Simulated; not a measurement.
# Charge states of Se_P in BP

Se on a P site (Se_P) in BP (F4̄3m), in a supercell of 54 atoms. The total energies were computed with r²SCAN. Formation energies are given with chemical potentials of the pure elements. For P that is the P-rich limit. Other conditions shift all charge states alike, by an amount that depends on the compounds of Se too. Each straight piece belongs to one charge state, whose charge is the slope; dots mark the transition levels.

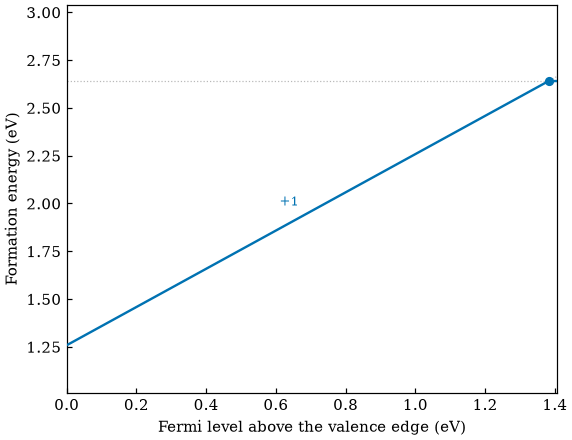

As the Fermi level rises through the gap, the lowest state goes +1 → 0. The transition level is ε(+1/0) = 1.38 eV, counted from the valence edge. ε(+1/0) lies so close to a band edge that a cell of 54 atoms can't tell it from a shallow level.

```
charge state  formation energy at the valence edge (eV)  at the conduction edge (eV)
          +1                                       1.26                         2.67
           0                                       2.64                         2.64
```

Charge states from +1 to −1 were run. In charge state −1 carriers would sit in a band of the host, so it is left out. The corrections for finite cell size reach 0.39 eV. The gap is 1.41 eV in r²SCAN, as a rule still less than the measured one. The chemical potential of Se is that of the pure element; where a compound with the host's elements holds it more firmly, the true limit is lower, which raises all these energies alike and leaves the levels alone.

Wall times in the study that this comes from, which may hold more runs than are used here, all on 4 threads of Arm Neoverse V2, shared host:

| run | level | formula | atoms | charge | k-mesh | cutoff | runs | wall time |
| --- | --- | --- | --- | --- | --- | --- | --- | --- |
| relaxation of atoms | r2SCAN | B27P26Se | 54 | -1 | 2×2×2 | 500 eV | 1 | 2.1 min |
| relaxation of atoms | r2SCAN, spin-polarised | B27P26Se | 54 | 0 | 2×2×2 | 500 eV | 1 | 5.2 min |
| relaxation of atoms | r2SCAN | B27P26Se | 54 | +1 | 2×2×2 | 500 eV | 1 | 2.2 min |
| relaxation of atoms | r2SCAN, spin-polarised | B27P26Se | 54 | -1 | 2×2×2 | 500 eV | 1 | 5.1 min |
| relaxation of atoms | r2SCAN | BP | 2 | 0 | 6×6×6 | 500 eV | 1 | 1 s |
| SCF, from a saved state | r2SCAN | B27P26Se | 54 | -1 | 2×2×2 | 500 eV | 1 | 24 s |
| SCF, from a saved state | r2SCAN, spin-polarised | B27P26Se | 54 | 0 | 2×2×2 | 500 eV | 3 | 92 to 98 s each |
| SCF and fields at the nuclei, from a saved state | r2SCAN, spin-polarised | B27P26Se | 54 | 0 | 2×2×2 | 500 eV | 1 | 54 s |
| SCF, from a saved state | r2SCAN | B27P26Se | 54 | +1 | 2×2×2 | 500 eV | 1 | 24 s |
| SCF and fields at the nuclei, from a saved state | r2SCAN, spin-polarised | B27P26Se | 54 | -1 | 2×2×2 | 500 eV | 1 | 49 s |
| SCF and bands | r2SCAN | BP | 2 | 0 | 6×6×6 | 500 eV | 1 | 1.6 s |
| place-levels (post-processing) | r2SCAN | B27P26Se | 54 | 0 | – | – | 1 | 0.35 s |

Each time is that of one step. Some steps read the files of earlier runs, which need not all be listed here.
